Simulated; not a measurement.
# Charge state 0 of Sn_Ba in BaSnF6 (R-3), part 2 of 2

One charge state (0) of a antisite in BaSnF6 (R-3), run in a cell of 64 host atoms with 1 Ba taken out and 1 Sn put in.

Plane-wave PAW DFT, PBEsol and LDA; relaxation and single points of a defect supercell.

So far: Set-up; Geometry, PBEsol.

### Step 3. Levels and charges at this geometry

Level of this step: plane-wave PAW DFT, PBEsol; single point of a neutral defect supercell on the structure relaxed with PBEsol.

Defect states can disperse in a cell of this size, so the energy is taken again at a 2×2×2 shifted mesh, on the relaxed structure. This run also reports how far each state near the gap is spread.

The sampling is now a 2×2×2 shifted mesh.

q0.point/input.yaml reads:

```yaml
crystal:
  checkpoint: "../q0.relax.run"
  host: checkpoint
basis:
  ecutwfc: 420
  xc_grid: 2
hamiltonian:
  xc: pbesol
kpoints:
  mp_grid: { grid: [2, 2, 2], shift: [0.5, 0.5, 0.5] }
scf:
  occupations: { method: fermi_dirac, width: 0.01 }
  max_iter: 60
output:
  forces: true
  eigenvalues: true
  charged_corrections:
    epsilon: [2.44, 2.44, 2.55]
    static_epsilon: [10.54, 10.54, 10.08]
    defect_position: [0.5, 0.5, 0.5]
  eigenstates: { localisation: true }
  populations: true
  band_densities: [{ bands: [v1, v1] }, { bands: [c1, c1] }]
  write_density: true
  write_potential: true
  volumetric_format: npy
checkpoint:
  read: "../q0.relax.run"
  write: "../q0.point.run"
  compress: false
  write_wavefunctions: false
  write_every: 100000
```

Started as:

```bash
$ dft run input.yaml --threads 4 --pin off --max-ram 7536MiB --backend cpu --events-out ev --progress --plain --runs-dir out
```

Numbers of over 12 decimals in the logs are rounded to 6 here.

The program printed:

```text
[...]
crystal.checkpoint: the structure is that of <dir>, a `relax` run, at its step 8: its result, under pbesol at a charge of 0 e; 64 atoms read, 0 with a starting moment; crystal.structure_sha256 for this input is
[...]
Crystal: 64 atoms, lattice volume = 935.830 Å³
Basis set: ecut = 420 eV, 18341 PW (Γ), exchange–correlation on 144×144×144 points (8 copies of the dense FFT grid, shifted against one another)
Bands: 330, of which v1, the nominal top of the filled ones, is band 266 counted from 1 (265 counted from 0)
Symmetry: 1 space group operations
[...]
k-points: 4 of 8 (time reversal used)
[...]
Stability of the state it starts from, as read at its close in the unpolarized treatment: not read negative (Ritz values of 1 − χ₀K, real part plus size of imaginary part, from 1.1 to 1.4, by its mixing steps under no symmetry)
[...]
iter 1 solved again at ethr=5.52e-8 eV; its pass at ethr=3.10e-3 eV (dr2=2.93e-4 eV) is discarded
[...]
SCF iter   4: F=-133065.185934 eV  HF=-133065.185934 eV  |F-HF|=8.09e-9  |Δ(HF+E_count)|=   4.51e-9  Δρ=1.48e-6  dr2=1.69e-8  ethr=1.88e-11  ⟨swp⟩=14.0  Hψ=10070  notcnv=0
SCF 1 converged in 4 iterations: F = -133065.185934 eV  dr2 = 1.69e-8
[...]
SCF converged after 4 iterations
Free energy (F): -133065.185934 eV
[...]
Internal energy: -133065.185934 eV  (E = F + TS)
E sigma→0 (E₀):  -133065.185934 eV
Fermi energy:    6.428151 eV
[...]
--- Forces (eV/Å), atoms counted from 1 ---
  atom   1  Ba     0.00015863    -0.00334218    -0.00273611
  atom   2  Sn    -0.00217547     0.00219973    -0.00917530
  [... 2 atoms left out ...]
  atom   5  F      0.00035828    -0.00208848     0.00773918
  [... 9 atoms left out ...]
  atom  15  F     -0.00137583    -0.00067000     0.00228844
  [... 5 atoms left out ...]
  atom  21  F      0.00181413    -0.00138419    -0.00123252
  [... 6 atoms left out ...]
  atom  28  F      0.00164979     0.00121388    -0.00372954
  [... 9 atoms left out ...]
  atom  38  F     -0.00153966    -0.00270835    -0.00120113
  [... 9 atoms left out ...]
  atom  48  F     -0.00561572     0.00557530    -0.00214706
  [... 2 atoms left out ...]
  atom  51  F      0.00130919    -0.00145151    -0.00303178
  [... 5 atoms left out ...]
  atom  57  Sn     0.00693032    -0.00347218     0.00860839
  [... 1 atom left out ...]
  atom  59  F      0.00128172    -0.00188270    -0.01021900
  atom  60  F      0.00075840    -0.00207465    -0.00201581
  [... 4 atoms left out ...]
  max |Σ_I F_I| component: 1.85e-5 eV/Å
--- Band table (eV) ---
[...]
[... further k-points left out ...]
--- Löwdin populations: 64 sites ---
  site symbol       q [e]
     0     Ba      8.1794
     1     Sn     12.0442
  [... 2 atoms left out ...]
     4      F      7.5071
  [... 9 atoms left out ...]
    14      F      7.5034
  [... 5 atoms left out ...]
    20      F      7.5412
  [... 6 atoms left out ...]
    27      F      7.5385
  [... 9 atoms left out ...]
    37      F      7.5126
  [... 9 atoms left out ...]
    47      F      7.4938
  [... 2 atoms left out ...]
    50      F      7.5394
  [... 5 atoms left out ...]
    56     Sn     12.7778
  [... 1 atom left out ...]
    58      F      7.5240
    59      F      7.5405
  [... 4 atoms left out ...]
  spilling = 0.005226 (of n_electrons = 532.000000)
--- Band densities, each state counted as filled ---
  window                                       electrons  max residual (eV)  cut levels
  bands: [v1, v1]                               2.000000             3.0e-9           0
  bands: [c1, c1]                               2.000000             2.4e-4           0
```

Run time: 1.8 min. Hardware: 4 threads of Arm Neoverse V1, shared host; peak memory 5.1 GiB.

The column dr2 measures how far the density is from self-consistency, as an energy; F and HF (Harris–Foulkes) agree once it is small.

Under PBEsol at a 2×2×2 shifted mesh the largest force component on this structure is 0.01 eV/Å.

From eigenstates.tsv, first k-point; energies on the run's zero. The participation number counts the atoms that a state is spread over, of 64; bands count from 0.

| spin | band | energy (eV) | occupation | participation | largest share on | share |
| --- | --- | --- | --- | --- | --- | --- |
| both | 260 | 3.104 | 2.00 | 19.1 | F56 | 0.11 |
| both | 261 | 3.139 | 2.00 | 24.6 | F28 | 0.08 |
| both | 262 | 3.153 | 2.00 | 12.5 | F51 | 0.17 |
| both | 263 | 3.179 | 2.00 | 17.3 | F21 | 0.14 |
| both | 264 | 3.245 | 2.00 | 10.4 | F21 | 0.23 |
| both | 265 | 4.088 | 2.00 | 4.9 | Sn57 | 0.42 |
| both | 266 | 8.875 | 0.00 | 34.6 | Sn42 | 0.08 |
| both | 267 | 9.092 | 0.00 | 30.3 | Sn57 | 0.09 |
| both | 268 | 9.111 | 0.00 | 32.8 | Sn34 | 0.08 |
| both | 269 | 9.370 | 0.00 | 39.6 | Sn57 | 0.06 |
| both | 270 | 9.434 | 0.00 | 35.7 | Sn58 | 0.08 |

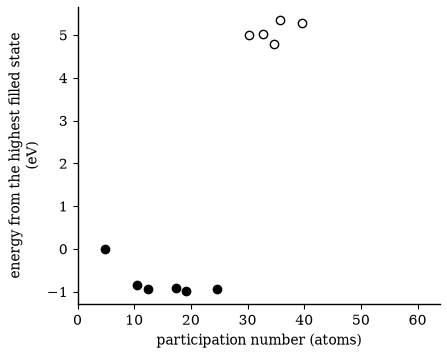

States next to the filling edge at the first k-point: energy against spread. Filled marks are occupied, open marks empty.

Under PBEsol at the first k-point of a 2×2×2 shifted mesh, the highest filled state is spread over 5 of 64 atoms, and the lowest empty one, 4.79 eV above it, is spread over 35 of 64 atoms.

Löwdin populations of the atoms near the centre, and their excess over far atoms of the same element, which can also hold differences between inequivalent host sites (the log counts sites from 0):

| atom | distance from the centre (Å) | electrons | excess |
| --- | --- | --- | --- |
| Sn57 | 0.53 | 12.778 | - |
| F15 | 2.63 | 7.503 | -0.064 |
| F5 | 2.68 | 7.507 | -0.060 |
| F38 | 2.69 | 7.513 | -0.055 |
| F59 | 2.76 | 7.524 | -0.043 |
| F48 | 2.77 | 7.494 | -0.074 |
| F28 | 2.83 | 7.538 | -0.029 |
| F51 | 2.85 | 7.539 | -0.028 |

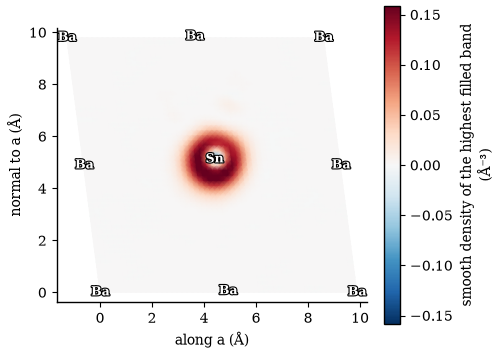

Smooth density of the highest filled band in the ac plane at fractional y = 0.500, through the centre, with atoms of Ba and Sn within 0.45 Å of it.

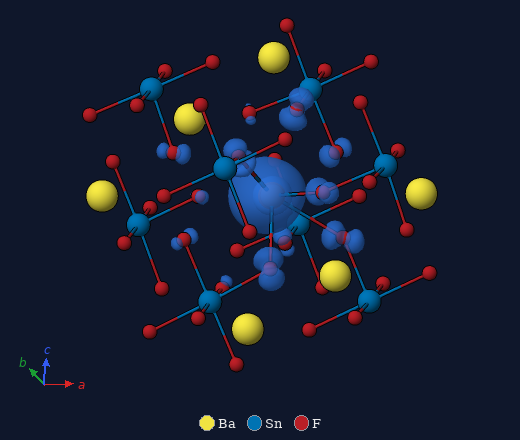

Surfaces of smooth density of the highest filled band = ±0.073 Å⁻³, which hold about 50 % of the integral of its size. The two colours are the two signs. Atoms within 5.5 Å of the centre are drawn.

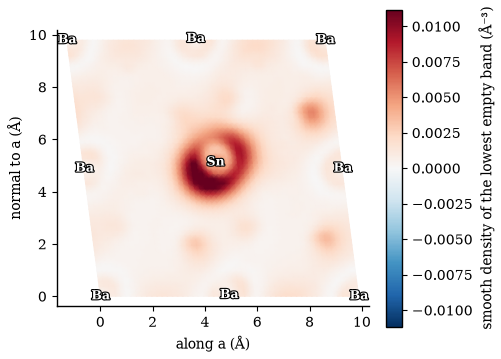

Smooth density of the lowest empty band in the ac plane at fractional y = 0.500, through the centre, with atoms of Ba and Sn within 0.45 Å of it.

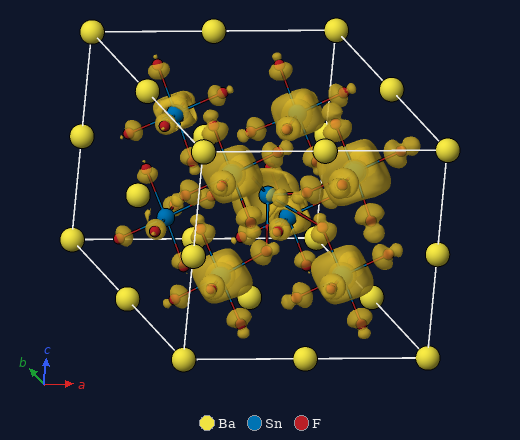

Surfaces of smooth density of the lowest empty band = ±0.0081 Å⁻³, which hold about 50 % of the integral of its size. The two colours are the two signs.

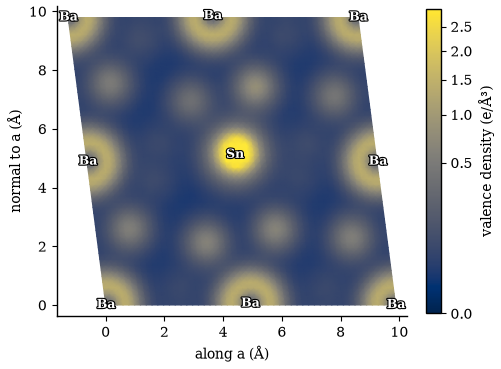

Valence density in the ac plane at fractional y = 0.500, through the centre, with atoms of Ba and Sn within 0.45 Å of it. It is the smooth field of the valence electrons, not physical close to the nuclei. The colour scale is stretched toward low values.

### Step 4. Levels and charges at this geometry, LDA

LDA on the same structure is run to see how far the result rests on the functional, though not on the errors that semilocal functionals share; the sampling changes too, to one point at (¼, ¼, ¼), so differences hold both changes. This run also reports how far each state near the gap is spread.

The sampling is now one point at (¼, ¼, ¼).

q0.lda/input.yaml, as its differences from q0.point/input.yaml of step 3:

```diff
@@ -7,5 +7,5 @@
 hamiltonian:
-  xc: pbesol
+  xc: lda
 kpoints:
-  mp_grid: { grid: [2, 2, 2], shift: [0.5, 0.5, 0.5] }
+  mp_grid: { grid: [1, 1, 1], shift: [0.25, 0.25, 0.25] }
 scf:
@@ -27,4 +27,3 @@
 checkpoint:
-  read: "../q0.relax.run"
-  write: "../q0.point.run"
+  write: "../q0.lda.run"
   compress: false
```

The program printed:

```text
[...]
Crystal: 64 atoms, lattice volume = 935.830 Å³
Basis set: ecut = 420 eV, 18341 PW (Γ), exchange–correlation on 144×144×144 points (8 copies of the dense FFT grid, shifted against one another)
Bands: 330, of which v1, the nominal top of the filled ones, is band 266 counted from 1 (265 counted from 0)
Symmetry: 1 space group operations
[...]
k-points: 1
[...]
SCF iter   1: F=—  HF=-131531.829391 eV  |F-HF|=—  |Δ(HF+E_count)|=         —  Δρ=1.98e-2  dr2=2.62e0  ethr=1.77e-3  ⟨swp⟩=7.0  Hψ=1518  notcnv=0  defer=34
[...]
SCF iter   9: F=-131531.051879 eV  HF=-131531.051879 eV  |F-HF|=8.73e-9  |Δ(HF+E_count)|=   5.38e-8  Δρ=1.47e-6  dr2=2.14e-8  ethr=1.88e-11  ⟨swp⟩=22.0  Hψ=3200  notcnv=0
SCF 1 converged in 9 iterations: F = -131531.051879 eV  dr2 = 2.14e-8
[...]
SCF converged after 9 iterations
Free energy (F): -131531.051879 eV
[...]
atom  60  F     -0.08369897    -0.12165114     0.11363909
[...]
max |Σ_I F_I| component: 6.15e-5 eV/Å
--- Band table (eV) ---
[...]
--- Löwdin populations: 64 sites ---
  site symbol       q [e]
     0     Ba      8.1859
     1     Sn     12.0742
[...]
4      F      7.4988
[...]
14      F      7.4945
[...]
20      F      7.5334
[...]
27      F      7.5304
[...]
37      F      7.5038
  [... 9 atoms left out ...]
    47      F      7.4849
  [... 2 atoms left out ...]
    50      F      7.5314
  [... 5 atoms left out ...]
    56     Sn     12.7935
  [... 1 atom left out ...]
    58      F      7.5158
    59      F      7.5325
  [... 4 atoms left out ...]
  spilling = 0.005371 (of n_electrons = 532.000000)
--- Band densities, each state counted as filled ---
  window                                       electrons  max residual (eV)  cut levels
  bands: [v1, v1]                               2.000000             1.5e-9           0
  bands: [c1, c1]                               2.000000             1.7e-4           0
[key lines of the parts left out:]
Fermi energy:    6.095539 eV
```

Wall time 32 s (4 threads); peak memory 1.8 GiB; 2.1 min of CPU time.

Under LDA at one point at (¼, ¼, ¼) the largest force component on this structure is 0.21 eV/Å, so it isn't at rest in these settings.

Under LDA at one point at (¼, ¼, ¼), the highest filled state is spread over 5 of 64 atoms, and the lowest empty one, 4.70 eV above it, is spread over 36 of 64 atoms.

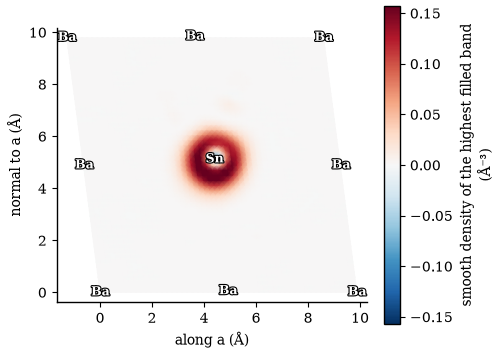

Smooth density of the highest filled band in the ac plane at fractional y = 0.500, through the centre, with atoms of Ba and Sn within 0.45 Å of it.

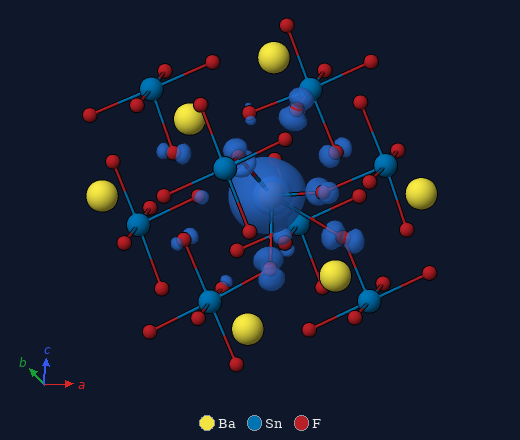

Surfaces of smooth density of the highest filled band = ±0.073 Å⁻³, which hold about 50 % of the integral of its size. The two colours are the two signs. Atoms within 5.5 Å of the centre are drawn.

### Step 5. One more run at this charge

The first relaxation is repeated from another random start, with a change in its input.

q0.try0/input.yaml reads:

```yaml
crystal:
  lattice:
    - [3.71051528, 2.14226698, 2.45272063]
    - [-3.71051528, 2.14226698, 2.45272063]
    - [0.0, -4.28453401, 2.45272058]
  atoms:
    - { symbol: Ba, position: [0.0, 0.0, 0.0] }
    - { symbol: Sn, position: [0.5, 0.5, 0.5] }
    - { symbol: F, position: [0.25862019, 0.17021854, 0.56854978] }
    - { symbol: F, position: [0.56854978, 0.25862019, 0.17021854] }
    - { symbol: F, position: [0.82978146, 0.43145022, 0.74137981] }
    - { symbol: F, position: [0.43145022, 0.74137981, 0.82978146] }
    - { symbol: F, position: [0.74137981, 0.82978146, 0.43145022] }
    - { symbol: F, position: [0.17021854, 0.56854978, 0.25862019] }
  supercell: [2, 2, 2]
  defects: [{ substitution: { at: 56, symbol: Sn } }]
basis:
  ecutwfc: 420
  xc_grid: 2
hamiltonian:
  xc: pbesol
kpoints:
  mp_grid: { grid: [1, 1, 1], shift: [0.25, 0.25, 0.25] }
scf:
  occupations: { method: gaussian, width: 0.2 }
  max_iter: 60
output:
  forces: true
  charged_corrections:
    epsilon: [2.44, 2.44, 2.55]
    static_epsilon: [10.54, 10.54, 10.08]
    defect_position: [0.5, 0.5, 0.5]
relax:
  f_tol: 0.02
  max_steps: 40
  random_displacement: { amplitude: 0.05, seed: 9309 }
```

The program printed:

```text
[...]
Crystal: 64 atoms, lattice volume = 935.830 Å³
Basis set: ecut = 420 eV, 18341 PW (Γ), exchange–correlation on 144×144×144 points (8 copies of the dense FFT grid, shifted against one another)
Bands: 330, of which v1, the nominal top of the filled ones, is band 266 counted from 1 (265 counted from 0)
Symmetry: 1 space group operations
k-points: 1
[...]
SCF iter   1: F=—  HF=-133064.443614 eV  |F-HF|=—  |Δ(HF+E_count)|=         —  Δρ=1.39e-2  dr2=1.17e0  ethr=1.77e-3  ⟨swp⟩=9.0  Hψ=1602  notcnv=0  defer=4
[...]
SCF iter   6: F=-133064.083935 eV  HF=-133064.083929 eV  |F-HF|=5.99e-6  |Δ(HF+E_count)|=   4.34e-5  Δρ=2.54e-5  dr2=5.77e-6  ethr=1.88e-9  ⟨swp⟩=5.0  Hψ=1166  notcnv=0
SCF 1 converged in 6 iterations: F = -133064.083935 eV  dr2 = 5.77e-6
[...]
relax step   1: F+E_penalty+E_count = -133064.08393501 eV  Δ(F+E_penalty+E_count) = +0.000e0 eV  max|allowed force component| = 2.219e0 eV/Å  Δτ_max = 0.0000 Å  (6 SCF iters, dr2 threshold 1.00e-5 eV, accepted)
[...]
relax step   2: F+E_penalty+E_count = -133064.65162821 eV  Δ(F+E_penalty+E_count) = -5.677e-1 eV  max|allowed force component| = 9.970e-1 eV/Å  Δτ_max = 0.1903 Å  (7 SCF iters, dr2 threshold 1.00e-4 eV, accepted)
[...]
relax step   5: F+E_penalty+E_count = -133065.10672024 eV  Δ(F+E_penalty+E_count) = -3.091e-2 eV  max|allowed force component| = 2.768e-1 eV/Å  Δτ_max = 0.1083 Å  (7 SCF iters, dr2 threshold 2.18e-6 eV, accepted)
[...]
atom  21  F      0.00603353    -0.00242022    -0.00081956
  [... 6 atoms left out ...]
  atom  28  F      0.00605147    -0.00108794    -0.01103791
  [... 9 atoms left out ...]
  atom  38  F     -0.00743957    -0.00670974     0.00495968
  [... 9 atoms left out ...]
  atom  48  F     -0.00088680     0.00311531    -0.00854070
  [... 2 atoms left out ...]
  atom  51  F      0.00150468    -0.00146790    -0.00177580
  [... 5 atoms left out ...]
  atom  57  Sn    -0.00561006    -0.00342503     0.00073565
  [... 1 atom left out ...]
  atom  59  F     -0.00078663    -0.00851164    -0.01268665
  atom  60  F      0.00344731     0.00109151    -0.00484932
  [... 3 atoms left out ...]
  atom  64  F     -0.00847205     0.00322272    -0.01164348
  max |Σ_I F_I| component: 1.17e-4 eV/Å
--- Band table (eV) ---
[...]
--- Relaxed structure (10 steps of the walk, 10 accepted, 0 SCFs on fresh bases) ---
  F+E_penalty+E_count = -133065.18164470 eV   max|allowed force component| = 1.268e-2 eV/Å
  atoms:
    - { symbol: Ba, position: [-0.001899, -0.001426, 0.002064] }
    - { symbol: Sn, position: [0.253732, 0.251423, 0.251349] }
[...]
- { symbol: F, position: [0.367320, 0.412695, 0.710317] }
[...]
- { symbol: F, position: [0.416448, 0.721778, 0.368697] }
[...]
- { symbol: F, position: [0.303989, 0.627624, 0.591445] }
[...]
- { symbol: F, position: [0.722757, 0.368587, 0.417425] }
    [... 9 atoms left out ...]
    - { symbol: F, position: [0.581208, 0.295359, 0.631098] }
    [... 2 atoms left out ...]
    - { symbol: F, position: [0.631319, 0.582372, 0.275603] }
    [... 5 atoms left out ...]
    - { symbol: Sn, position: [0.476515, 0.483661, 0.541280] }
    [... 1 atom left out ...]
    - { symbol: F, position: [0.617280, 0.580739, 0.761713] }
    - { symbol: F, position: [0.794290, 0.634834, 0.581246] }
    [... 3 atoms left out ...]
    - { symbol: F, position: [0.587102, 0.793508, 0.627587] }
[key lines of the parts left out:]
SCF converged after 3 iterations
Free energy (F): -133065.181645 eV
Fermi energy:    6.480224 eV
```

Run time: 2.6 min. Hardware: 4 threads; peak memory 1.9 GiB; 10 min of CPU time.

What was changed: wide smearing. The energy moves by 0.1 meV alone, so this change doesn't matter here.

### Step 6. Results

```yaml
charge: 0
total_moment: none, the run has no spin polarisation
energy_gained_in_the_first_finished_relaxation_of_this_state_as_set_up: 0.95 eV, from the randomly displaced start
largest_displacement_from_the_ideal_sites_pbesol: 0.53 Å
neighbours_of_sn57_pbesol: F 2.24, F 2.40, F 2.43, F 2.47, F 2.61, F 2.94 Å
move_of_sn57_off_its_site: 0.53 Å
highest_filled_state_at_the_first_k_point_pbesol_2x2x2_shifted_mesh: spread over 5 of 64 atoms
lowest_empty_state_at_the_first_k_point_pbesol_2x2x2_shifted_mesh: 4.79 eV above it, spread over 35 of 64 atoms
highest_filled_state_at_the_first_k_point_lda_one_point_at: spread over 5 of 64 atoms
lowest_empty_state_at_the_first_k_point_lda_one_point_at: 4.70 eV above it, spread over 36 of 64 atoms
```

**Reading.** At charge 0 the cell relaxes by 0.95 eV from its start (a figure that depends in part on that start) in its first finished relaxation; after the last one (PBEsol) atoms stand up to 0.53 Å from the ideal sites; at the first k-point (PBEsol, 2×2×2 shifted mesh) the highest filled state is spread over 5 of 64 atoms and the lowest empty one lies 4.79 eV above it. The energy fell by 0.953 eV from the randomly displaced start; against the sites as typed, Sn57 ends farthest off, by 0.53 Å, once the mean shift is taken out. Limits (PBEsol results): PBEsol makes the gap too small and tends to spread out bound carriers; spin–orbit coupling, which can matter with heavy atoms, is left out.

[Logs are printed without paths, hosts, clocks, repeated set-up lines and the standing remarks that a program may print on its own settings, such as how far it seeks lower states.]

[Hosts, paths, dates, database ids (printed as entryN), source tags and the programs' standing remarks are cut or masked in the printed files.]

[A defect's name tells the site on which it was built; relaxed atoms can leave that site.]

[For some hosts the program warned that the k-mesh of the response run may be too coarse for force constants and the static dielectric constant; such warnings are not shown here.]
